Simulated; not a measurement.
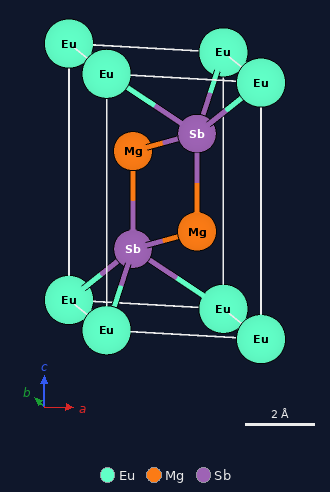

Fig. 1: The input geometry (ball-and-stick view of the cell of the calculation, seen slightly off an axis). An atom can appear more than once, as a periodic image. Near neighbours in the periodic cell (some may lie outside the picture): Eu has 6 Sb at 3.33 Å; Mg has 4 Sb at 2.88 to 2.93 Å; Sb has 3 Eu at 3.33 Å and 4 Mg at 2.88 to 2.93 Å.

## EuMg2Sb2: single-point calculation (part 1 of 2)

System: EuMg2Sb2 (P-3m1, 5 atoms in the cell).
Method: DFT r2SCAN, scalar-relativistic, plane waves, PAW, spin-polarised.

The structure derives from an entry of the Crystallography Open Database. Figures and captions count atoms from 1; the log counts them from 0 in places.

**The program's output**
```
Eu: projections on atomic orbitals take those of the free atom [Kr 4d10] 4f7 5s2 5p6 5d0 6s2, of charge +0.00 (hamiltonian.pseudopotentials.projection_atoms); the dataset's partial waves leave at most 1.0e-3 of an orbital's norm unspanned inside its sphere
Engine: dft, aarch64-unknown-linux-gnu
Pseudopotentials: kind: paw
Pseudopotential: Eu, paw, valence charge 17, recommended cutoff 500 eV (meta_gga), Eu.paw
Pseudopotential: Mg, paw, valence charge 10, recommended cutoff 500 eV (meta_gga), Mg.paw
Pseudopotential: Sb, paw, valence charge 15, recommended cutoff 500 eV (meta_gga), Sb.paw
Functional definition: r2SCAN
  parameter k0 = 0.174
  parameter k1 = 0.065
  parameter a1 = 4.9479
  exchange = r2scan_x(k0 = k0, k1 = k1, a1 = a1)
  correlation = r2scan_c
Crystal: 5 atoms, lattice volume = 148.368 Å³
Basis set: ecut = 500 eV, 3789 PW (Γ), exchange–correlation on 144×144×240 points (64 copies of the dense FFT grid, shifted against one another)
Bands: 45, of which v1, the nominal top of the filled ones, is band 34 counted from 1 (33 counted from 0)
Symmetry: 12 space group operations
Space group: P-3m1 (ITA 164), of the structure as read, at distance tolerance 5.3e-5 Å
Magnetic group: BNS 164.85 (UNI 1315), of the structure as read, at distance tolerance 5.3e-5 Å
k-points: 35 of 256
Non-local potential: Eu, projectors of the file, l = 0: 3, l = 1: 2, l = 2: 2, l = 3: 3
Non-local potential: Mg, projectors of the file, l = 0: 3, l = 1: 2, l = 2: 1
Non-local potential: Sb, projectors of the file, l = 0: 2, l = 1: 2, l = 2: 2, l = 3: 2
PAW form: soft (Blöchl's): semilocal exchange-correlation on the pseudo side does not see the compensation charge
PAW frozen core: Eu, regenerated for the run's functional (the file was generated under x = pbe(κ = 0.804, μ = 0.2195149727645171), c = pbe(β = 0.06672455060314922))
PAW frozen core: Mg, regenerated for the run's functional (the file was generated under x = pbe(κ = 0.804, μ = 0.2195149727645171), c = pbe(β = 0.06672455060314922))
PAW frozen core: Sb, regenerated for the run's functional (the file was generated under x = pbe(κ = 0.804, μ = 0.2195149727645171), c = pbe(β = 0.06672455060314922))
PAW one-centre angular grid: Eu, 2702 points (default); XC on 160 Gauss nodes
PAW one-centre angular grid: Mg, 302 points (default); XC on 224 Gauss nodes
PAW one-centre angular grid: Sb, 590 points (default); XC on 160 Gauss nodes
Initial density: superposition of atomic densities (chi_scale 0.1, normalization cell)
Starting moments: Σ|m| = 7 μB on 1 of 5 sites
Initial wavefunctions: pseudopotential atomic-orbital guess
Functional: x = r2scan, c = r2scan; τ floored in thin density (d = 2e-4 eV/Å³)
SCF iter   1: F=—  HF=-25634.393080 eV  |F-HF|=—  |Δ(HF+E_count)|=         —  Δρ=3.34e-2 (↑3.34e-2 ↓1.69e-2)  dr2=2.66e0  dr2_τ=4.06e-3  dr2_m=6.07e-1  M=6.993 μB ∫|m|=7.181 μB  β_m=1.00  ethr=3.10e-3  ⟨swp⟩=7.5  Hψ=12335  notcnv=0  defer=2
Mixer restart at iter 1: flushing history
preconditioner: auto → Kerker (q_TF=auto, 2.390 Å⁻¹)  [metal: Δε(μ)=0.010 eV  Ē_g=7.169 eV  σ=0.050 eV  W_gap=0.11  n_scr=34 (ndim 8)  ℏωp=14.6 eV  f_vac=0.008  D(μ)=6.09/eV (n_scr^D=42)]
spin=Collinear: Kerker preconditioning applied to the charge; magnetization (m = ρ↑ − ρ↓) channel mixes plain (no charge-response kernel on spin).
SCF iter   2: F=—  HF=-25634.879841 eV  |F-HF|=—  |Δ(HF+E_count)|=   4.87e-1  Δρ=1.18e-2 (↑1.18e-2 ↓1.14e-2)  dr2=1.67e0  dr2_τ=1.11e-2  dr2_m=2.13e-3  M=6.994 μB ∫|m|=7.224 μB  β_m=1.00  ethr=3.10e-3  ⟨swp⟩=3.1  Hψ=5714  notcnv=0  defer=213  κ⁻¹=1.0e0(r=1)
SCF iter   3: F=—  HF=-25635.320326 eV  |F-HF|=—  |Δ(HF+E_count)|=   4.40e-1  Δρ=8.41e-3 (↑8.41e-3 ↓8.30e-3)  dr2=9.99e-1  dr2_τ=1.82e-3  dr2_m=7.15e-4  M=7.000 μB ∫|m|=7.266 μB  β_m=1.00  ethr=2.49e-3  ⟨swp⟩=2.8  Hψ=4491  notcnv=0  defer=209  κ⁻¹=1.2e-1(r=2)
SCF iter   4: F=—  HF=-25635.853510 eV  |F-HF|=—  |Δ(HF+E_count)|=   5.33e-1  Δρ=4.44e-3 (↑4.44e-3 ↓2.50e-3)  dr2=1.56e-1  dr2_τ=7.05e-4  dr2_m=6.46e-3  M=7.000 μB ∫|m|=7.318 μB  β_m=1.00  ethr=1.49e-3  ⟨swp⟩=3.5  Hψ=6689  notcnv=0  defer=281  κ⁻¹=2.0e-2(r=3)
SCF iter   5: F=—  HF=-25635.871981 eV  |F-HF|=—  |Δ(HF+E_count)|=   1.85e-2  Δρ=3.49e-3 (↑3.49e-3 ↓2.61e-3)  dr2=1.14e-1  dr2_τ=2.73e-4  dr2_m=2.19e-3  M=7.000 μB ∫|m|=7.292 μB  β_m=1.00  ethr=2.33e-4  ⟨swp⟩=3.2  Hψ=5316  notcnv=0  defer=322  κ⁻¹=2.5e-3(r=4)
SCF iter   6: F=—  HF=-25635.876468 eV  |F-HF|=—  |Δ(HF+E_count)|=   4.49e-3  Δρ=1.86e-3 (↑1.75e-3 ↓1.86e-3)  dr2=5.13e-2  dr2_τ=1.94e-4  dr2_m=3.07e-4  M=7.000 μB ∫|m|=7.239 μB  β_m=1.00  ethr=1.70e-4  ⟨swp⟩=3.1  Hψ=5675  notcnv=0  defer=322  κ⁻¹=1.1e-3(r=5)
SCF iter   7: F=—  HF=-25635.858971 eV  |F-HF|=—  |Δ(HF+E_count)|=   1.75e-2  Δρ=2.13e-3 (↑2.13e-3 ↓8.84e-4)  dr2=6.89e-3  dr2_τ=3.14e-5  dr2_m=1.32e-3  M=7.000 μB ∫|m|=7.202 μB  β_m=1.00  ethr=7.66e-5  ⟨swp⟩=3.5  Hψ=6160  notcnv=0  defer=327  κ⁻¹=3.1e-4(r=6)
SCF iter   8: F=—  HF=-25635.864870 eV  |F-HF|=—  |Δ(HF+E_count)|=   5.90e-3  Δρ=1.39e-3 (↑1.39e-3 ↓7.83e-4)  dr2=4.47e-3  dr2_τ=2.41e-5  dr2_m=3.14e-4  M=7.000 μB ∫|m|=7.208 μB  β_m=1.00  ethr=1.03e-5  ⟨swp⟩=2.1  Hψ=4148  notcnv=0  defer=324  κ⁻¹=2.2e-4(r=7)
SCF iter   9: F=—  HF=-25635.871882 eV  |F-HF|=—  |Δ(HF+E_count)|=   7.01e-3  Δρ=6.82e-4 (↑6.82e-4 ↓3.09e-4)  dr2=1.41e-3  dr2_τ=5.04e-6  dr2_m=1.04e-4  M=7.000 μB ∫|m|=7.219 μB  β_m=1.00  ethr=6.67e-6  ⟨swp⟩=2.0  Hψ=5178  notcnv=0  defer=324  κ⁻¹=6.7e-5(r=8)
SCF iter  10: F=—  HF=-25635.872833 eV  |F-HF|=—  |Δ(HF+E_count)|=   9.51e-4  Δρ=2.49e-4 (↑2.49e-4 ↓2.03e-4)  dr2=4.05e-4  dr2_τ=1.52e-6  dr2_m=1.64e-5  M=7.000 μB ∫|m|=7.220 μB  β_m=1.00  ethr=2.10e-6  ⟨swp⟩=2.0  Hψ=5029  notcnv=0  defer=324  κ⁻¹=4.9e-5(r=8)
SCF iter  11: F=—  HF=-25635.873038 eV  |F-HF|=—  |Δ(HF+E_count)|=   2.05e-4  Δρ=1.79e-4 (↑1.79e-4 ↓1.35e-4)  dr2=1.36e-4  dr2_τ=6.47e-7  dr2_m=2.91e-6  M=7.000 μB ∫|m|=7.218 μB  β_m=1.00  ethr=6.05e-7  ⟨swp⟩=2.0  Hψ=4997  notcnv=0  defer=324  κ⁻¹=1.3e-5(r=8)
SCF iter  12: F=—  HF=-25635.873125 eV  |F-HF|=—  |Δ(HF+E_count)|=   8.73e-5  Δρ=9.36e-5 (↑9.36e-5 ↓6.83e-5)  dr2=4.30e-5  dr2_τ=2.02e-7  dr2_m=1.27e-6  M=7.000 μB ∫|m|=7.220 μB  β_m=1.00  ethr=2.04e-7  ⟨swp⟩=2.0  Hψ=4935  notcnv=0  defer=324  κ⁻¹=7.4e-5(r=8)
SCF iter  13: F=—  HF=-25635.873117 eV  |F-HF|=—  |Δ(HF+E_count)|=   8.53e-6  Δρ=1.16e-4 (↑1.16e-4 ↓4.52e-5)  dr2=2.78e-5  dr2_τ=1.20e-7  dr2_m=4.31e-6  M=7.000 μB ∫|m|=7.222 μB  β_m=1.00  ethr=6.42e-8  ⟨swp⟩=2.4  Hψ=5293  notcnv=0  defer=324  κ⁻¹=1.6e-5(r=8)
SCF iter  14: F=—  HF=-25635.873159 eV  |F-HF|=—  |Δ(HF+E_count)|=   4.21e-5  Δρ=2.84e-5 (↑2.84e-5 ↓2.84e-5)  dr2=2.71e-6  dr2_τ=3.10e-8  dr2_m=1.19e-7  M=7.000 μB ∫|m|=7.221 μB  β_m=1.00  ethr=4.16e-8  ⟨swp⟩=2.0  Hψ=4937  notcnv=0  defer=324  κ⁻¹=5.5e-6(r=8)
SCF iter  15: F=—  HF=-25635.873162 eV  |F-HF|=—  |Δ(HF+E_count)|=   3.22e-6  Δρ=3.19e-5 (↑3.19e-5 ↓1.32e-5)  dr2=1.89e-6  dr2_τ=6.92e-9  dr2_m=2.62e-7  M=7.000 μB ∫|m|=7.220 μB  β_m=1.00  ethr=4.04e-9  ⟨swp⟩=2.1  Hψ=5587  notcnv=0  defer=324  κ⁻¹=1.1e-4(r=8)
SCF iter  16: F=—  HF=-25635.873162 eV  |F-HF|=—  |Δ(HF+E_count)|=   5.23e-7  Δρ=9.02e-6 (↑9.02e-6 ↓7.48e-6)  dr2=3.82e-7  dr2_τ=1.80e-9  dr2_m=1.68e-8  M=7.000 μB ∫|m|=7.220 μB  β_m=1.00  ethr=2.82e-9  ⟨swp⟩=2.0  Hψ=5494  notcnv=0  defer=324  κ⁻¹=3.2e-5(r=8)
SCF iter  17: F=—  HF=-25635.873163 eV  |F-HF|=—  |Δ(HF+E_count)|=   3.75e-7  Δρ=7.22e-6 (↑7.22e-6 ↓4.71e-6)  dr2=1.84e-7  dr2_τ=9.59e-10  dr2_m=7.67e-9  M=7.000 μB ∫|m|=7.220 μB  β_m=1.00  ethr=5.71e-10  ⟨swp⟩=2.0  Hψ=4169  notcnv=0  defer=324  κ⁻¹=1.2e-5(r=8)
SCF iter  18: F=—  HF=-25635.873163 eV  |F-HF|=—  |Δ(HF+E_count)|=   3.74e-7  Δρ=2.46e-6 (↑2.46e-6 ↓2.00e-6)  dr2=4.17e-8  dr2_τ=4.09e-10  dr2_m=5.45e-10  M=7.000 μB ∫|m|=7.220 μB  β_m=1.00  ethr=2.75e-10  ⟨swp⟩=2.0  Hψ=4936  notcnv=0  defer=324  κ⁻¹=3.1e-5(r=8)
SCF iter  19: F=-25635.873163 eV  HF=-25635.873163 eV  |F-HF|=8.47e-9  |Δ(HF+E_count)|=   2.22e-8  Δρ=1.85e-6 (↑1.85e-6 ↓1.24e-6)  dr2=1.21e-8  dr2_τ=1.27e-10  dr2_m=6.17e-10  M=7.000 μB ∫|m|=7.220 μB  ethr=6.23e-11  ⟨swp⟩=17.1  Hψ=24919  notcnv=0
SCF 1 converged in 19 iterations: F = -25635.873163 eV  dr2 = 1.21e-8
  greatest PAW one-centre occupation: 1.000 electrons in one spin orbital (limit 2), on the Mg atom at site 2 (counted from 0), in its partial waves of l = 0
```

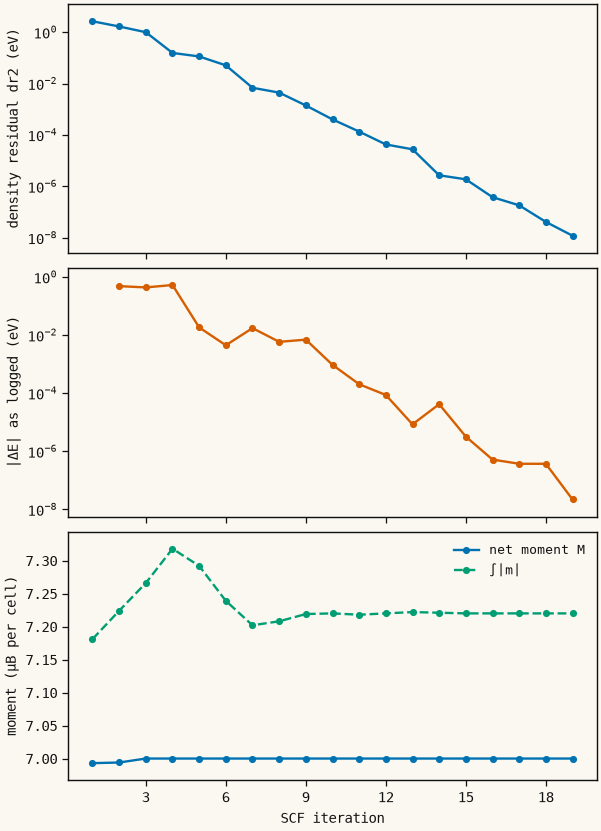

Fig. 2: Convergence of the self-consistent field: density residual dr2, size of the energy change and magnetic moment against the SCF iteration. The residual falls at every step. The net moment stays at 7.0 μB per cell.

```
this state was not tested for a lower state beside it, because the mixer in use, unlike msr1, does not test its closes by its own steps (another_mixer; see scf.mixing.algorithm and scf.lower_state_search)
SCF converged after 19 iterations
Magnetization: 7.0000 μB (37.0000 up, 30.0000 down)
Absolute magnetization: 7.2226 μB (∫|ρ↑−ρ↓|, with the PAW one-centre terms)
Spin contamination: 0.0189 ħ² per cell (⟨S²⟩ above its minimum at these occupations)
Per-site moments (μB) at R_I (Å): [(6.921533977183114, 1.3749094428805917), (-0.007317047030596194, 1.186881561282596), (-0.007317047030596298, 1.186881561282596), (-0.02689496261607399, 1.186881561282596), (-0.026894962616074134, 1.186881561282596)]
Free energy (F): -25635.873163 eV
Harris-Foulkes:  -25635.873163 eV  (|F-HF|=8.47e-9)
Internal energy: -25635.872878 eV  (E = F + TS)
E sigma→0 (E₀):  -25635.873021 eV
Entropy (-TS):   -0.000285 eV (-0.057 meV/atom)
Fermi energy:    8.499433 eV
--- Per-component energies (eV) ---
  E_band       = -1154.967571
  E_kinetic    = 914.356269
  E_local      = -8859.548966  (includes V_loc(G=0)·N_el)
  E_nonlocal   = 1398.327437
  E_hartree    = 3601.067350
  E_xc         = -479.300744
  E_vxc        = -508.280656  (∫ρ·V_xc dr)
  E_paw        = -16211.177318  (= ΣΔE_a)
  E_vpaw       = -1333.660164  (= ΣTr[D̂ρ^β])
  E_aug_tail   = -0.000004  (compensation charges beyond the density's cutoff)
  E_vtau       = 31.697948  (kinetic-family band-sum trace: ∫τ·v_τ [+ j·A + Jᵃ·Aᵃ] dr)
  E_ewald      = -6000.837305
  E_core_change = 1.240401  (= ΣΔE_core)
  E_smearing   = -0.000285  (= −TS)
  E_closure    = -0.000000  (closes the sum)
  Σ components = -25635.873163   (vs F -25635.873163, Δ=0.00e0)
--- Forces (eV/Å), atoms counted from 1 ---
  atom   1  Eu     0.00000000     0.00000000     0.00000000
  atom   2  Mg     0.00000000    -0.00000000    -0.02734775
  atom   3  Mg     0.00000000     0.00000000     0.02734775
  atom   4  Sb    -0.00000000     0.00000000    -0.14777303
  atom   5  Sb     0.00000000    -0.00000000     0.14777303
  max |Σ_I F_I| component: 9.25e-18 eV/Å
```

Cost: the r2SCAN single point behind this (5 atoms in its input) took 35 s (wall time) on 4 threads of Arm Neoverse V2, with a peak memory of 1.1 GiB. Command: `dft run input.yaml --threads 4 --pin off --max-ram 7168MiB --backend cpu --events-out ev --progress --plain --runs-dir out`. The host was shared, and the program was a development build.
